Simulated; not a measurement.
# BClH₈Si₃: trial inputs and their diagnosis

Aim: try 3 inputs for BClH₈Si₃ as typed, read how each ends, and find what has to change.

Computed with an electronic-structure code, Gaussian basis. Level: the settings change from run to run.

### Step 1. The molecule

An earlier PBE0-D4 in a triple-zeta def2 set relaxation fixed the geometry.

SMILES `B[SiH2][SiH2][SiH2]Cl`, 13 atoms, charge 0, spin multiplicity 1.

Atoms are counted from 1 here; the program's logs count them from 0.

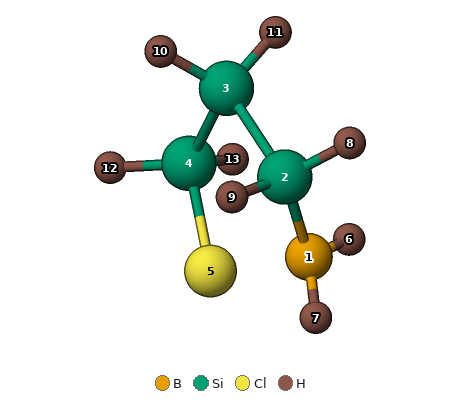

The geometry (boron amber, silicon teal, chlorine yellow, hydrogen brown); atoms are numbered from 1 in the order of the file.

### Step 2. Try 1

File in.yaml:

```yaml
crystal:
  periodic: [false, false, false]
  atoms:
    - {symbol: B, position_ang: [-2.750170, 2.926940, 0.938757]}
    - {symbol: Si, position_ang: [-2.462692, -1.259805, 2.380758]}
    - {symbol: Si, position_ang: [1.094210, -3.383744, -0.704678]}
    - {symbol: Si, position_ang: [3.487590, 0.929934, -2.194755]}
    - {symbol: Cl, position_ang: [1.667083, 4.221677, 0.643882]}
    - {symbol: H, position_ang: [-3.537533, 3.200390, -1.568976]}
    - {symbol: H, position_ang: [-3.589128, 4.764850, 2.634174]}
    - {symbol: H, position_ang: [-5.240937, -2.980957, 2.096677]}
    - {symbol: H, position_ang: [-1.347122, -1.634184, 5.444701]}
    - {symbol: H, position_ang: [3.328992, -5.371195, 0.626877]}
    - {symbol: H, position_ang: [-0.072823, -4.773678, -3.430334]}
    - {symbol: H, position_ang: [6.689546, 1.254702, -1.650529]}
    - {symbol: H, position_ang: [2.777867, 2.028951, -5.183994]}
basis:
  gaussian: {orbitals: def2-SVPD, final_grid: {core_spheres: 8, valence_spheres: 7, degree: 23}}
hamiltonian: {xc: {name: HF}}
correlation: {method: ccsd, electrons: outside_noble_gas}
```

On the command line:

```sh
dft run in.yaml --threads 4 --pin off --events-out ev --progress --plain --max-ram 10444MiB
```

The program printed:

```text
Functional definition: HF
  name "HF"
  cite "Fock, Z. Phys. 61, 126 (1930) doi:10.1007/BF01340294"
  parent pbe
  exchange = exact_x
  correlation = 0
1766 factors; integrals over basis functions are off by at most 5.3e-4 eV
mean field evaluation 1: about -36805.5550 eV, gradient 4.3e1 eV
mean field evaluation 2: about -36805.5570 eV, gradient 4.3e1 eV
mean field evaluation 4: about -36810.9102 eV, gradient 3.4e1 eV
mean field evaluation 8: about -36826.1350 eV, gradient 3.8e0 eV
mean field evaluation 16: about -36826.7064 eV, gradient 6.4e-1 eV
mean field evaluation 32: about -36826.7177 eV, gradient 3.5e-2 eV
mean field evaluation 64: about -36826.7176 eV, gradient 1.5e-1 eV
mean field evaluation 96: about -36826.7237 eV, gradient 3.9e-1 eV
mean field evaluation 128: about -36826.7091 eV, gradient 1.6e-1 eV
mean field evaluation 160: about -36824.0461 eV, gradient 1.9e1 eV
mean field evaluation 192: about -36824.2571 eV, gradient 1.7e1 eV
mean field evaluation 224: about -36818.8397 eV, gradient 5.8e0 eV
mean field evaluation 256: about -36815.8437 eV, gradient 2.2e1 eV
mean field evaluation 288: about -36823.2664 eV, gradient 4.6e0 eV
mean field evaluation 320: about -36819.7428 eV, gradient 1.4e1 eV
mean field evaluation 352: about -36824.5407 eV, gradient 2.8e0 eV
mean field evaluation 384: about -36825.6766 eV, gradient 4.3e0 eV
mean field evaluation 416: about -36811.3590 eV, gradient 2.9e1 eV
mean field evaluation 448: about -36818.7863 eV, gradient 1.1e1 eV
mean field evaluation 480: about -36824.6765 eV, gradient 5.3e0 eV
mean field evaluation 512: about -36819.5458 eV, gradient 1.2e1 eV
mean field evaluation 544: about -36821.8527 eV, gradient 6.8e0 eV
mean field evaluation 576: about -36822.6909 eV, gradient 6.6e0 eV
mean field evaluation 608: about -36822.4288 eV, gradient 7.5e0 eV
mean field evaluation 640: about -36821.5126 eV, gradient 1.3e1 eV
mean field evaluation 672: about -36820.3398 eV, gradient 6.3e-2 eV
mean field evaluation 704: about -36817.3932 eV, gradient 1.2e1 eV
mean field evaluation 736: about -36815.7399 eV, gradient 1.7e1 eV
mean field evaluation 768: about -36824.6964 eV, gradient 5.5e0 eV
mean field evaluation 800: about -36826.7293 eV, gradient 2.1e-6 eV
mean field -36826.74021737 eV, -1353.3577409275 hartree, gradient 2.8e-6 eV, S^2 0.000000; 11 other end points of the search recorded, 0 dependent functions left out; unrestricted orbitals would lower it
mean field evaluation 832: about -36824.6100 eV, gradient 1.9e1 eV
mean field evaluation 864: about -36826.1975 eV, gradient 9.0e0 eV
mean field evaluation 896: about -36826.7078 eV, gradient 4.9e-1 eV
mean field evaluation 928: about -36846.1069 eV, gradient 6.6e0 eV
Error: SIGTERM received: run cancelled behind 953 evaluations of the mean field
```

Run time: 91 s. Hardware: 4 threads of Intel Xeon Platinum 8259CL at 2.50GHz, shared host.

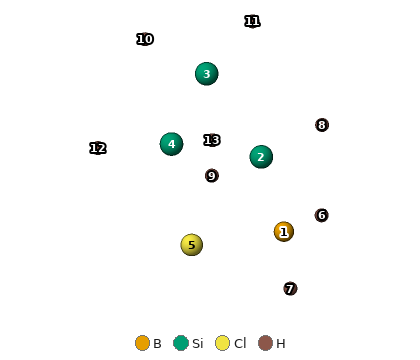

The geometry of this input.

Diagnosis: The run hit its time limit. The geometry is stretched to more than twice its size. The shortest distance is 2.64 Å (B1–H7), against 1.20 Å in the relaxed molecule. Cure: use the relaxed coordinates.

### Step 3. Try 2

File in.yaml:

```yaml
crystal:
  periodic: [false, false, false]
  atoms:
    - {symbol: B, position_ang: [-1.308852, 1.305679, 0.432181]}
    - {symbol: Si, position_ang: [-1.075610, -0.549766, 1.112505]}
    - {symbol: Si, position_ang: [0.505546, -1.535302, -0.294473]}
    - {symbol: Si, position_ang: [1.575535, 0.394130, -0.981835]}
    - {symbol: Cl, position_ang: [0.763618, 1.903551, 0.253469]}
    - {symbol: H, position_ang: [-1.593466, 1.467631, -0.734027]}
    - {symbol: H, position_ang: [-1.652093, 2.140597, 1.109224]}
    - {symbol: H, position_ang: [-2.443451, -1.311168, 0.980839]}
    - {symbol: H, position_ang: [-0.645279, -0.706889, 2.508118]}
    - {symbol: H, position_ang: [1.565812, -2.461771, 0.363898]}
    - {symbol: H, position_ang: [-0.061982, -2.137141, -1.545476]}
    - {symbol: H, position_ang: [3.017860, 0.616231, -0.754895]}
    - {symbol: H, position_ang: [1.248129, 0.934389, -2.335794]}
basis:
  gaussian: {orbitals: aug-cc-pVTZ, fitting: {mean_field: cc-pVTZ-jkfit}}
hamiltonian: {xc: {name: PBE0}, dispersion: d2}
accuracy: high
output: {forces: true}
```

The command is unchanged.

The program printed:

```text
Error: YAML parse error: error: line 19 column 45: hamiltonian.dispersion: `d2` is not `none`, `rvv10`, `d3bj`, `d3bjatm`, `d4` or a map `{method: …, s8: …, a1: …, a2_bohr: …}` (numbers without units, a2 in bohr) or `{method: …, functional: …}`
  --> <input>:19:45
   |
17 | basis:
18 |   gaussian: {orbitals: aug-cc-pVTZ, fitting: {mean_field: cc-pVTZ-jkfit}}
19 | hamiltonian: {xc: {name: PBE0}, dispersion: d2}
   |                                             ^ hamiltonian.dispersion: `d2` is not `none`, `rvv10`, `d3bj`, `d3bjatm`, `d4` or a map `{method: …, s8: …, a1: …, a2_bohr: …}` (numbers without units, a2 in bohr) or `{method: …, functional: …}`
20 | accuracy: high
21 | output: {forces: true}
   |
```

Wall time 0.05 s (4 threads of Intel Xeon Platinum 8259CL at 2.50GHz, shared host).

**Diagnosis.** The program refused the input. d2 isn't among the dispersion terms that the program offers. Its coordinates are also moved off the relaxed structure. Cure: name d3bj, d3bjatm, d4 or rvv10, or leave the key out.

### Step 4. Try 3

File in.yaml:

```yaml
crystal:
  periodic: [true, true, true]
  atoms:
    - {symbol: B, position_ang: [-1.250077, 1.330427, 0.426708]}
    - {symbol: Si, position_ang: [-1.119405, -0.572639, 1.082163]}
    - {symbol: Si, position_ang: [0.497368, -1.538065, -0.320308]}
    - {symbol: Si, position_ang: [1.585268, 0.422697, -0.997616]}
    - {symbol: Cl, position_ang: [0.757765, 1.918944, 0.292674]}
    - {symbol: H, position_ang: [-1.607969, 1.454723, -0.713171]}
    - {symbol: H, position_ang: [-1.631422, 2.165841, 1.197352]}
    - {symbol: H, position_ang: [-2.382244, -1.354981, 0.953035]}
    - {symbol: H, position_ang: [-0.612328, -0.742811, 2.474864]}
    - {symbol: H, position_ang: [1.513178, -2.441452, 0.284944]}
    - {symbol: H, position_ang: [-0.033101, -2.169854, -1.559243]}
    - {symbol: H, position_ang: [3.040703, 0.570319, -0.750240]}
    - {symbol: H, position_ang: [1.262667, 0.922250, -2.356361]}
basis:
  gaussian: {orbitals: STO-3G}
hamiltonian: {xc: {name: revPBE}}
```

Same command.

The program printed:

```text
Error: YAML parse error: error: line 2 column 3: crystal: missing field `lattice` (a structure is typed as `lattice` and `atoms`, a molecule's as `atoms` in Å alone, or read from a run's directory, `checkpoint`)
 --> <input>:2:3
  |
1 | crystal:
2 |   periodic: [true, true, true]
  |   ^ crystal: missing field `lattice` (a structure is typed as `lattice` and `atoms`, a molecule's as `atoms` in Å alone, or read from a run's directory, `checkpoint`)
3 |   atoms:
4 |     - {symbol: B, position_ang: [-1.250077, 1.330427, 0.426708]}
  |
```

It took 0.05 s on 4 threads of Intel Xeon Platinum 8259CL at 2.50GHz, shared host.

What is wrong: Refused before any calculation. The molecule is marked periodic without a cell. Cure: set periodic to false, or give a lattice.

### Step 5. How the tries ended

```
try             level    ended                                                        cause    time
  1    CCSD/def2-SVPD  timeout        the geometry is stretched to more than twice its size    91 s
  2  PBE0/aug-cc-pVTZ  refused  d2 isn't among the dispersion terms that the program offers  0.05 s
  3     revPBE/STO-3G  refused               the molecule is marked periodic without a cell  0.05 s
```

1 timeout, 2 refused. A refusal costs next to no computing time.
